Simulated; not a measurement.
# SrVO₃: which moments are parallel?

SrVO₃, cubic, space group Pm3̄m (No. 221). Collinear spins, PBEsol+U. Red arrows stand for moments up, blue ones for moments down; the arrows' direction in space is only a way to draw them. Other atoms are drawn small. Thin lines mark a cell that repeats in the calculation.

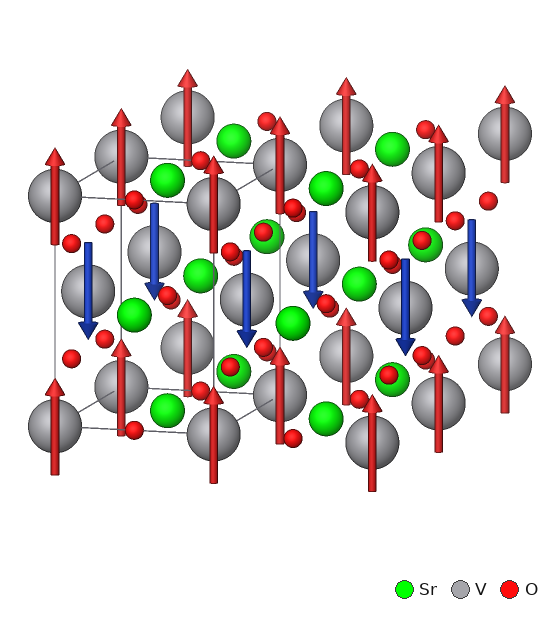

The V atoms carry 0.75 μB each, as the program attributes them to the atoms. Counted once each, as many moments point up as down, so the order is antiferromagnetic; the picture shows some atoms more than once. Seen from any one V atom, of the 6 V at 3.84 Å, 2 are parallel and 4 antiparallel; of the 12 V at 5.43 Å, 4 are parallel and 8 antiparallel; all eight V at 6.65 Å are parallel. Whether this order is the lowest in energy takes runs of other orders to tell.

The run (SCF, PBEsol+U, spin-polarised, SrVO3, 10 atoms, k-mesh 8×4×8, cutoff 420 eV) took 29 s on 4 threads of Arm Neoverse V1, shared host.
